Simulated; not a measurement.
# Bands by layer and vacuum level of the (110) face of hcp Y (16-atom slab), part 3 of 3

Aim: the bands that angle-resolved photoemission would see on the (110) face of hcp Y (16-atom slab), and the vacuum level.

DFT, PBEsol, plane-wave PAW, default files, scalar-relativistic.

So far, work function, upper face (eV): step 3 (relaxing the atoms) 3.07; step 4 (bands by layer) 3.06.

## Step 5: Before relaxation

The unrelaxed cell shows how much of the result comes from relaxation.

input.yaml reads:

```yaml
crystal:
  lattice:
    - [5.7306, 0.0, 0.0]
    - [0.0, 6.3174821156, 0.0]
    - [0.0, 0.0, 28.7659000001]
  atoms:
    - { symbol: "Y", position: [0.75, 0.333333333, 0.721892936] }
    - { symbol: "Y", position: [0.25, 0.666666667, 0.721892936] }
    - { symbol: "Y", position: [0.75, 0.833333333, 0.658494954] }
    - { symbol: "Y", position: [0.25, 0.166666667, 0.658494954] }
    - { symbol: "Y", position: [0.75, 0.333333333, 0.595096972] }
    - { symbol: "Y", position: [0.25, 0.666666667, 0.595096972] }
    - { symbol: "Y", position: [0.75, 0.833333333, 0.531698991] }
    - { symbol: "Y", position: [0.25, 0.166666667, 0.531698991] }
    - { symbol: "Y", position: [0.75, 0.333333333, 0.468301009] }
    - { symbol: "Y", position: [0.25, 0.666666667, 0.468301009] }
    - { symbol: "Y", position: [0.75, 0.833333333, 0.404903028] }
    - { symbol: "Y", position: [0.25, 0.166666667, 0.404903028] }
    - { symbol: "Y", position: [0.75, 0.333333333, 0.341505046] }
    - { symbol: "Y", position: [0.25, 0.666666667, 0.341505046] }
    - { symbol: "Y", position: [0.75, 0.833333333, 0.278107064] }
    - { symbol: "Y", position: [0.25, 0.166666667, 0.278107064] }
kpoints:
  mp_grid: { grid: [8, 6, 1] }
scf:
  occupations: { method: fermi_dirac, width: 0.05 }
  n_extra_bands: 30
hamiltonian:
  xc: pbesol
  pseudopotentials: { kind: paw }
output:
  forces: true
  write_potential: true
  volumetric_format: []
  efg: { contact_densities: true }
  dos:
    projected: true
    de: 0.05
    e_range: [-30, 12]
    method: { smearing: { sigma: 0.15, scheme: gaussian } }
  eigenstates:
    kpoints:
      - [0.5, 0.0, 0.0]
      - [0.45, 0.0, 0.0]
      - [0.4, 0.0, 0.0]
      - [0.35, 0.0, 0.0]
      - [0.3, 0.0, 0.0]
      - [0.25, 0.0, 0.0]
      # [... 28 more points ...]
      - [0.5, 0.125, 0.0]
      - [0.5, 0.0625, 0.0]
    e_range: [-8.0, 4.0]
    unfold:
      supercell_matrix: [[1, 0, 0], [0, 1, 0], [0, 0, 1]]
      layers:
        axis: 3
        edges: [0.139054, 0.373204, 0.404902, 0.595098, 0.626795, 0.860945]
```

Launch:

```sh
$ dft run input.yaml --threads 4 --pin off --max-ram 12288MiB --backend cpu --events-out ev --progress --plain --runs-dir out
```

Numbers of over 12 decimals in the logs are rounded to 6 here.

Output:

```text
[...]
Crystal: 16 atoms, lattice volume = 1041.411 Å³
Basis set: ecut = 420 eV, 20387 PW (Γ), exchange–correlation on 80×90×400 points (8 copies of the dense FFT grid, shifted against one another)
Bands: 118, of which v1, the nominal top of the filled ones, is band 88 counted from 1 (87 counted from 0)
Symmetry: 8 space group operations
[...]
k-points: 20 of 48
[...]
SCF iter   1: F=—  HF=-60715.867481 eV  |F-HF|=—  |Δ(HF+E_count)|=         —  Δρ=3.34e-3  dr2=2.17e0  ethr=1.77e-3  ⟨swp⟩=10.2  Hψ=10506  notcnv=0  defer=2
[...]
SCF iter   8: F=-60715.821104 eV  HF=-60715.821104 eV  |F-HF|=9.90e-9  |Δ(HF+E_count)|=   9.91e-9  Δρ=1.68e-6  dr2=5.47e-8  ethr=5.68e-11  ⟨swp⟩=19.8  Hψ=17589  notcnv=0
SCF 1 converged in 8 iterations: F = -60715.821104 eV  dr2 = 5.47e-8
[...]
SCF converged after 8 iterations
Free energy (F): -60715.821104 eV
[...]
Internal energy: -60715.554948 eV  (E = F + TS)
E sigma→0 (E₀):  -60715.688026 eV
Entropy (-TS):   -0.266157 eV (-16.635 meV/atom)
Fermi energy:    3.247931 eV
[...]
--- Forces (eV/Å), atoms counted from 1 ---
  atom   1  Y      0.00000000    -0.21937791    -0.46623794
  atom   2  Y      0.00000000     0.21937791    -0.46623794
  atom   3  Y     -0.00000000    -0.19174487    -0.03467520
  atom   4  Y     -0.00000000     0.19174487    -0.03467520
  atom   5  Y      0.00000000    -0.04297535     0.29113181
  atom   6  Y      0.00000000     0.04297535     0.29113181
  atom   7  Y      0.00000000     0.03160152     0.01693419
  atom   8  Y     -0.00000000    -0.03160152     0.01693419
  atom   9  Y      0.00000000     0.03160152    -0.01693419
  atom  10  Y     -0.00000000    -0.03160152    -0.01693419
  atom  11  Y      0.00000000    -0.04297535    -0.29113181
  atom  12  Y      0.00000000     0.04297535    -0.29113181
  atom  13  Y     -0.00000000    -0.19174487     0.03467520
  atom  14  Y     -0.00000000     0.19174487     0.03467520
  atom  15  Y      0.00000000    -0.21937791     0.46623794
  atom  16  Y      0.00000000     0.21937791     0.46623794
  max |Σ_I F_I| component: 2.22e-16 eV/Å
[...]
atom   1  Y  V_zz =    +3.529024   η = 0.4498   by run symmetry: allowed
            electrostatic potential = -5706.710297 V   contact ρ = 443172.419223 e/Å³
  atom   2  Y  V_zz =    +3.529024   η = 0.4498   by run symmetry: allowed
            electrostatic potential = -5706.710297 V   contact ρ = 443172.419223 e/Å³
  atom   3  Y  V_zz =    -3.862964   η = 0.4316   by run symmetry: allowed
            electrostatic potential = -5707.611302 V   contact ρ = 443168.036242 e/Å³
  atom   4  Y  V_zz =    -3.862964   η = 0.4316   by run symmetry: allowed
            electrostatic potential = -5707.611302 V   contact ρ = 443168.036242 e/Å³
  atom   5  Y  V_zz =    +2.216660   η = 0.1889   by run symmetry: allowed
            electrostatic potential = -5707.664057 V   contact ρ = 443167.584929 e/Å³
  atom   6  Y  V_zz =    +2.216660   η = 0.1889   by run symmetry: allowed
            electrostatic potential = -5707.664057 V   contact ρ = 443167.584929 e/Å³
  atom   7  Y  V_zz =    +2.903868   η = 0.1104   by run symmetry: allowed
            electrostatic potential = -5707.670232 V   contact ρ = 443168.076559 e/Å³
  atom   8  Y  V_zz =    +2.903868   η = 0.1104   by run symmetry: allowed
            electrostatic potential = -5707.670232 V   contact ρ = 443168.076559 e/Å³
  atom   9  Y  V_zz =    +2.903868   η = 0.1104   by run symmetry: allowed
            electrostatic potential = -5707.670232 V   contact ρ = 443168.076559 e/Å³
  atom  10  Y  V_zz =    +2.903868   η = 0.1104   by run symmetry: allowed
            electrostatic potential = -5707.670232 V   contact ρ = 443168.076559 e/Å³
  atom  11  Y  V_zz =    +2.216660   η = 0.1889   by run symmetry: allowed
            electrostatic potential = -5707.664057 V   contact ρ = 443167.584929 e/Å³
  atom  12  Y  V_zz =    +2.216660   η = 0.1889   by run symmetry: allowed
            electrostatic potential = -5707.664057 V   contact ρ = 443167.584929 e/Å³
  atom  13  Y  V_zz =    -3.862964   η = 0.4316   by run symmetry: allowed
            electrostatic potential = -5707.611302 V   contact ρ = 443168.036242 e/Å³
  atom  14  Y  V_zz =    -3.862964   η = 0.4316   by run symmetry: allowed
            electrostatic potential = -5707.611302 V   contact ρ = 443168.036242 e/Å³
  atom  15  Y  V_zz =    +3.529024   η = 0.4498   by run symmetry: allowed
            electrostatic potential = -5706.710297 V   contact ρ = 443172.419223 e/Å³
  atom  16  Y  V_zz =    +3.529024   η = 0.4498   by run symmetry: allowed
            electrostatic potential = -5706.710297 V   contact ρ = 443172.419223 e/Å³
--- Band table (eV; the first three rows and the last of 20) ---
  k-point 0: bands = [... 84 lower, 2.9001, 2.9350, 2.9355, 3.0073, 3.0471, 3.2177, 3.2671, 3.4323, ... 26 higher]
  k-point 1: bands = [... 84 lower, 2.9189, 2.9246, 2.9745, 2.9840, 3.1101, 3.2155, 3.2640, 3.4049, ... 26 higher]
  k-point 2: bands = [... 84 lower, 2.8793, 2.8869, 2.9678, 3.0535, 3.1673, 3.2144, 3.2381, 3.4101, ... 26 higher]
  k-point 19: bands = [... 84 lower, 3.3667, 3.3667, 3.3667, 3.3667, 3.4669, 3.4669, 3.4669, 3.4669, ... 26 higher]
```

Elapsed: 2.3 min, on 4 threads of Arm Neoverse V1, shared host; peak memory 4.5 GiB.

Numbers from this step:

| Item | Value |
| --- | --- |
| free energy | -60715.8211 eV |
| energy at zero smearing | -60715.6880 eV |
| smearing term TS | 0.2662 eV |
| Fermi energy | 3.248 eV |
| share of occupied states in no projected shell | 0.0076 of the occupied states in the window |
| DOS at the Fermi level | 32.61 states/eV/cell |
| work function, upper face | 3.011 eV |
| work function, lower face | 3.011 eV |

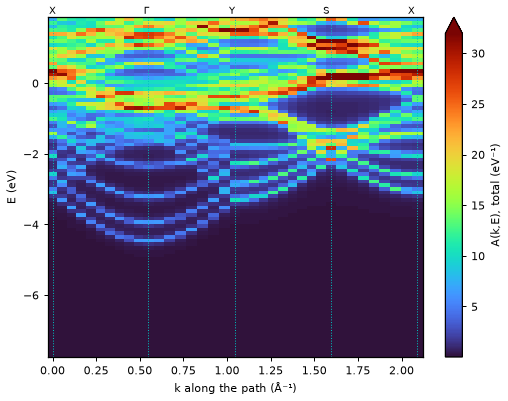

A(k,E), total over k along the path and E. Zero: Fermi level.

Peaks of A(k,E) at the labelled points: for each region the eleven nearest the zero at most, each over 6 % of that point's highest, and the highest may be left out; weight and spread sum the levels within three half widths or 0.3 eV, so near peaks share levels. Peaks of the spectral function, the first 40 of 131 rows:

```tsv
point	weight on	E (eV)	A (1/eV)	weight near the peak	rms spread of levels (eV)
X	total	-0.86	14.61	4	0.086
X	total	-0.52	15.74	4	0.058
X	total	-0.4	15.93	4	0.058
X	total	-0.04	17.36	6	0.075
X	total	0.12	24.95	14	0.146
X	total	0.28	33.95	14	0.148
X	total	0.36	32.76	16	0.175
X	total	0.56	22.61	14	0.172
X	total	0.6	22.61	10	0.147
X	total	0.76	17.68	10	0.17
X	total	0.92	19.43	8	0.148
X	top	-0.86	4.102	1.183	0.086
X	top	-0.52	5.229	1.349	0.058
X	top	-0.4	5.274	1.349	0.058
X	top	-0.04	5.247	1.43	0.075
X	top	0.08	5.21	2.966	0.152
X	top	0.28	7.769	3.24	0.153
X	top	0.36	8.076	3.695	0.174
X	top	0.56	6.238	3.365	0.166
X	top	0.76	4.194	2.8	0.174
X	top	0.92	6.371	2.087	0.131
X	top	0.98	5.58	2.087	0.131
X	middle	-1.02	3.154	0.98	0.085
X	middle	-0.86	4.192	0.98	0.085
X	middle	-0.52	4.427	1.113	0.058
X	middle	-0.4	4.538	1.113	0.058
X	middle	-0.04	4.881	2.387	0.065
X	middle	0.12	11.61	5.595	0.133
X	middle	0.28	13.5	5.748	0.143
X	middle	0.38	12.7	5.75	0.161
X	middle	0.6	8.715	3.872	0.148
X	middle	0.76	6.727	3.179	0.161
X	middle	1	5.316	2.705	0.169
Γ	total	-1.2	8.789	5	0.194
Γ	total	-1.08	10.4	4	0.154
Γ	total	-1	10.36	6	0.181
Γ	total	-0.66	30.76	10	0.121
Γ	total	-0.44	20.3	13	0.176
Γ	total	-0.32	23.96	9	0.138
Γ	total	0	12.64	5	0.154
```

Simulated valence spectra by photon energy, shown to 13 eV, since a deeper line would dwarf them at some energies; the 100 % can be that line's tail at the edge; this run's widths, added to any smearing of the DOS itself: Gaussian 0.35 eV, Lorentzian 0.1 eV. The intensity by binding energy, zero at the Fermi level; values in % of the maximum within 13 eV:

```tsv
binding energy (eV)	21.2 eV	40.8 eV	150 eV	1486.7 eV	5414.7 eV
0	61.6	62.7	62.0	61.3	61.0
2	17.6	16.8	21.0	28.7	76.6
4	0.438	0.825	1.68	3.82	19.2
6	0.0894	0.131	0.133	0.251	0.671
8	0.0451	0.0986	0.0886	0.216	0.589
10	0.0273	0.0994	0.0819	0.244	0.693
12	-	0.120	0.0932	0.317	0.923
```

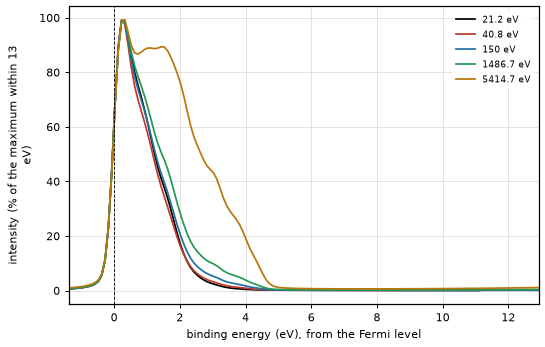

Intensity against binding energy.

The planar mean, electrostatic potential oscillates, so the rows of the table below give means over windows of 1.87 Å about each position, cut where the curve ends. Its maxima inside the range that stand out by 2 % of the span (Å: eV): 8.9: -3.28, 10.8: -3.19, 12.5: -3.20, 14.4: -3.20, 16.3: -3.20, 18.0: -3.19, 19.8: -3.28. Its minima: 8.1: -7.55, 9.8: -7.13, 11.7: -7.29, 13.5: -7.31, 15.2: -7.31, 17.1: -7.29, 19.0: -7.13, 20.7: -7.55.

From the Fermi level. Planar mean, electrostatic potential against z; means over each step:

```tsv
z (Å)	planar mean, electrostatic potential (eV)
0.94	3.01
2.81	3.01
4.68	2.96
6.54	0.924
8.42	-5.54
10.29	-5.36
12.16	-5.45
14.03	-5.49
15.90	-5.48
17.77	-5.44
19.64	-5.53
21.50	-2.61
23.38	2.78
25.25	3.01
27.11	3.01
```

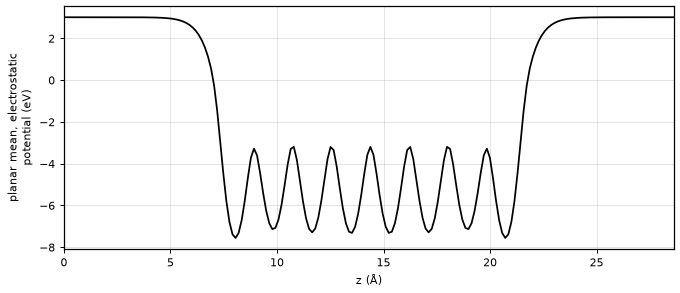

Planar mean, electrostatic potential against z.

Spectra as before, but with a recipe of its own (widths, and in some runs the light), which changes peak heights and what is resolved: Gaussian 0.35 eV, Lorentzian 0.1 eV plus 0 times the binding energy, linear light, analyser at 54.7°, emission 45° from the normal, Fermi edge at 77 K; some photon energies differ too.

Levels are drawn here with a half width of 0.05 eV, so heights of A(k,E) don't compare between steps with other widths.

Side by side:

```tsv
quantity	this run	base run	difference
work function, upper face (eV)	3.0108	3.0642	-0.0534
work function, lower face (eV)	3.0108	3.0642	-0.0534
DOS at the Fermi level (states/eV/cell)	32.613	32.055	0.558
```

The two runs differ clearly in the work function, upper face: 3.01 eV against 3.06 eV.

## Step 6: Other settings

This step: DFT, PBEsol, plane-wave PAW, default files, scalar-relativistic; changed: magnetization = {"spin_polarized": true}, scf.convergence.dr2_threshold = 1e-11.

Some settings are changed to see whether the read-outs move.

input.yaml reads:

```yaml
crystal:
  lattice:
    - [5.7306, 0.0, 0.0]
    - [0.0, 6.3174821156, 0.0]
    - [0.0, 0.0, 28.7659000001]
  atoms:
    - { symbol: "Y", position: [0.75, 0.3224265338, 0.7132104729], spin: 3.0 }
    - { symbol: "Y", position: [0.25, 0.6775734662, 0.7132104729], spin: 1.0 }
    - { symbol: "Y", position: [0.75, 0.8275256324, 0.6534115681], spin: 2.0 }
    - { symbol: "Y", position: [0.25, 0.1724743676, 0.6534115681], spin: 1.0 }
    - { symbol: "Y", position: [0.75, 0.330736755, 0.5938603172], spin: 2.0 }
    - { symbol: "Y", position: [0.25, 0.669263245, 0.5938603172], spin: 1.0 }
    - { symbol: "Y", position: [0.75, 0.833333333, 0.531698991], spin: 2.0 }
    - { symbol: "Y", position: [0.25, 0.166666667, 0.531698991], spin: 1.0 }
    - { symbol: "Y", position: [0.75, 0.333333333, 0.468301009], spin: 1.0 }
    - { symbol: "Y", position: [0.25, 0.666666667, 0.468301009], spin: 1.0 }
    - { symbol: "Y", position: [0.75, 0.830736755, 0.4061396828], spin: 1.0 }
    - { symbol: "Y", position: [0.25, 0.169263245, 0.4061396828], spin: 2.0 }
    - { symbol: "Y", position: [0.75, 0.3275256324, 0.3465884319], spin: 1.0 }
    - { symbol: "Y", position: [0.25, 0.6724743676, 0.3465884319], spin: 3.0 }
    - { symbol: "Y", position: [0.75, 0.8224265338, 0.2867895271], spin: 3.0 }
    - { symbol: "Y", position: [0.25, 0.1775734662, 0.2867895271], spin: 1.0 }
kpoints:
  mp_grid: { grid: [8, 6, 1] }
scf:
  occupations: { method: fermi_dirac, width: 0.05 }
  n_extra_bands: 29
  convergence: { dr2_threshold: 1.0e-11 }
hamiltonian:
  xc: pbesol
  pseudopotentials: { kind: paw }
output:
  forces: true
  write_potential: true
  volumetric_format: []
  dos:
    projected: true
    de: 0.05
    e_range: [-30, 12]
    method: { smearing: { sigma: 0.15, scheme: gaussian } }
magnetization:
  spin_polarized: true
```

Output:

```text
Warning: the band count 117 (scf.n_extra_bands) hosts the net moment |M| = 26.0000 μB (N_el = 176) but caps the reachable moment at 2·n_bands − N_el = 58.0000 μB, below the 122 bands that the automatic rule leaves for it — a moment growing past the seed, or the majority channel's smearing tail, pins there with fewer empty majority states than that count leaves; raise or omit scf.n_extra_bands unless the cap is intended
Warning: where an SCF of this run starts from atoms to list the orders of its open shells, Y (sites 0, 13, 14, from 0) starts with 1.00 μB on its 4d shell, in the place of the 3.00 μB that the deck gives it: its open shells can hold no more by Hund's first rule. To start from spheres of the given moment, type scf.initial_density.shell_occupations: []
[...]
Crystal: 16 atoms, lattice volume = 1041.411 Å³
Basis set: ecut = 420 eV, 20387 PW (Γ), exchange–correlation on 80×90×400 points (8 copies of the dense FFT grid, shifted against one another)
Bands: 117, of which v1, the nominal top of the filled ones, is band 88 counted from 1 (87 counted from 0)
Symmetry: 2 space group operations
[...]
k-points: 20 of 48 (time reversal used)
[...]
Starting moments: Σ|m| = 26 μB on 16 of 16 sites
[...]
SCF iter   1: F=—  HF=-60722.500531 eV  |F-HF|=—  |Δ(HF+E_count)|=         —  Δρ=1.51e-2 (↑1.51e-2 ↓1.26e-2)  dr2=1.16e2  dr2_m=9.86e-1  M=5.147 μB ∫|m|=5.154 μB  β_m=0.30  ethr=3.10e-3  ⟨swp⟩=9.8  Hψ=20539  notcnv=0
[...]
spin=Collinear: LDOS preconditioning applied to the charge; magnetization (m = ρ↑ − ρ↓) channel mixes plain (no charge-response kernel on spin).
SCF iter   2: F=—  HF=-60718.008400 eV  |F-HF|=—  |Δ(HF+E_count)|=    4.49e0  Δρ=1.02e-2 (↑1.02e-2 ↓8.21e-3)  dr2=4.09e1  dr2_m=4.56e-1  M=5.538 μB ∫|m|=5.539 μB  β_m=0.55  ethr=3.10e-3  ⟨swp⟩=3.1  Hψ=7327  notcnv=0  defer=177
[...]
SCF iter  24: F=-60716.093860 eV  HF=-60716.093860 eV  |F-HF|=2.91e-11  |Δ(HF+E_count)|=  1.60e-10  Δρ=2.12e-8 (↑2.12e-8 ↓2.06e-8)  dr2=7.65e-12  dr2_m=3.58e-12  M=-0.000 μB ∫|m|=0.000 μB  ethr=1.00e-12  ⟨swp⟩=21.8  Hψ=28001  notcnv=0
SCF 1 converged in 24 iterations: F = -60716.093860 eV  dr2 = 7.65e-12
[...]
SCF converged after 24 iterations
Magnetization: -0.0000 μB (88.0000 up, 88.0000 down)
Absolute magnetization: 0.0001 μB (∫|ρ↑−ρ↓|, with the PAW one-centre terms)
[...]
Per-site moments (μB) at R_I (Å): [(-1.4329333069143619e-6, 1.416367), (-1.4293009331198652e-6, 1.416367), (-9.737001323730796e-7, 1.432886), (-9.731644067177028e-7, 1.432886), (-9.562422941257903e-7, 1.416367), (-9.548099215498538e-7, 1.416367), (-3.474512536971311e-7, 1.444313), (-3.4877091767414183e-7, 1.444313), (-3.348584946355909e-7, 1.444313), (-3.3567691917075315e-7, 1.444313), (-8.768809961028249e-7, 1.416367), (-8.757421433819084e-7, 1.416367), (-1.7279587628928544e-6, 1.432886), (-1.7307702476160915e-6, 1.432886), (-2.9496687347360667e-6, 1.416367), (-2.9481569503586243e-6, 1.416367)]
Free energy (F): -60716.093860 eV
[...]
Internal energy: -60715.831463 eV  (E = F + TS)
E sigma→0 (E₀):  -60715.962662 eV
Entropy (-TS):   -0.262397 eV (-16.400 meV/atom)
Fermi energy:    3.203114 eV
[...]
--- Forces (eV/Å), atoms counted from 1 ---
  atom   1  Y      0.00000000    -0.01539205     0.00980279
  atom   2  Y      0.00000000     0.01539205     0.00980279
  atom   3  Y      0.00000000     0.02621657     0.00858733
  atom   4  Y      0.00000000    -0.02621658     0.00858732
  atom   5  Y      0.00000000     0.00832215     0.01678523
  atom   6  Y      0.00000000    -0.00832216     0.01678523
  atom   7  Y      0.00000000     0.02620421    -0.17754091
  atom   8  Y      0.00000000    -0.02620421    -0.17754091
  atom   9  Y      0.00000000     0.02620430     0.17754090
  atom  10  Y      0.00000000    -0.02620430     0.17754090
  atom  11  Y      0.00000000     0.00832207    -0.01678524
  atom  12  Y      0.00000000    -0.00832207    -0.01678525
  atom  13  Y      0.00000000     0.02621668    -0.00858732
  atom  14  Y      0.00000000    -0.02621669    -0.00858732
  atom  15  Y      0.00000000    -0.01539212    -0.00980276
  atom  16  Y      0.00000000     0.01539213    -0.00980276
  max |Σ_I F_I| component: 5.16e-9 eV/Å
--- Band table (eV; the first three rows and the last of 40) ---
  k-point 0 ↑: bands = [... 84 lower, 2.8590, 2.9076, 2.9234, 2.9643, 2.9922, 3.1647, 3.2370, 3.3929, ... 25 higher]
  k-point 1 ↑: bands = [... 84 lower, 2.8866, 2.8880, 2.9056, 2.9701, 3.0597, 3.1572, 3.2764, 3.3649, ... 25 higher]
  k-point 2 ↑: bands = [... 84 lower, 2.7987, 2.8729, 2.9951, 3.0289, 3.1531, 3.1598, 3.2580, 3.3523, ... 25 higher]
  k-point 19 ↓: bands = [... 84 lower, 3.3094, 3.3094, 3.3094, 3.3094, 3.4004, 3.4004, 3.4004, 3.4004, ... 25 higher]
```

Elapsed: 7.5 min, on 4 threads; peak memory 4.6 GiB.

Numbers from this step:

```yaml
free_energy: -60716.0939 eV
energy_at_zero_smearing: -60715.9627 eV
smearing_term_ts: 0.2624 eV
fermi_energy: 3.203 eV
symmetry_operations: 2
share_of_occupied_states_in_no_projected_shell: 0.0069 of the occupied states in the window
dos_at_the_fermi_level: 32.05 states/eV/cell
work_function_upper_face: 3.064 eV
work_function_lower_face: 3.064 eV
```

The two runs compared:

```tsv
quantity	this run	base run	difference
DOS at the Fermi level (states/eV/cell)	32.055	32.055	-1.0e-4
```

The work function move by 0.00 eV at most against the base run, and the converged energy is the same to the last digits.

## Step 7: Results

| Property | Result |
| --- | --- |
| work function | 3.06 eV |
| Y 4d centre of the filled part above −10 eV, from the plotted curve, middle | -0.90 eV |
| Y 4d centre of the filled part above −10 eV, from the plotted curve, layer 1 | -0.70 eV |
| Y 4d centre of the filled part above −10 eV, from the plotted curve, layer 3 | -0.91 eV |

**Reading.** The Fermi level of the (110) face of hcp Y (16-atom slab) lies 3.06 eV below the vacuum. Only the strongest levels a point were stored, too few to count surface states. At 21.2 eV the valence spectrum has its highest listed peak within 10.8 eV at 0.4 eV (Y 4d). At 1486.7 eV the valence spectrum has its highest listed peak within 13 eV at 0.4 eV (Y 4d), and the deeper Y 4p line at 22.4 eV is higher still (without the spin–orbit splitting that a measurement shows). The shell named is the one with most of the intensity, cross sections included, not always the one with most states there. With the starting positions, the work function moves from 3.06 to 3.01 eV. The slab's own atoms span 12.3 Å, so bulk bands appear as a few quantum-well levels, and states of the two faces can mix.

[Logs are printed without paths, hosts, clocks, repeated set-up lines and the standing remarks that a program may print on its own settings, such as how far it seeks lower states.]

[Hosts, paths, dates, database ids (printed as entryN), source tags and the programs' standing remarks are cut or masked in the printed files.]

[Maps of the electrostatic potential energy from the program leave out the sawtooth potential of an applied field or a dipole correction, so their vacuum need not be flat; work functions include it.]
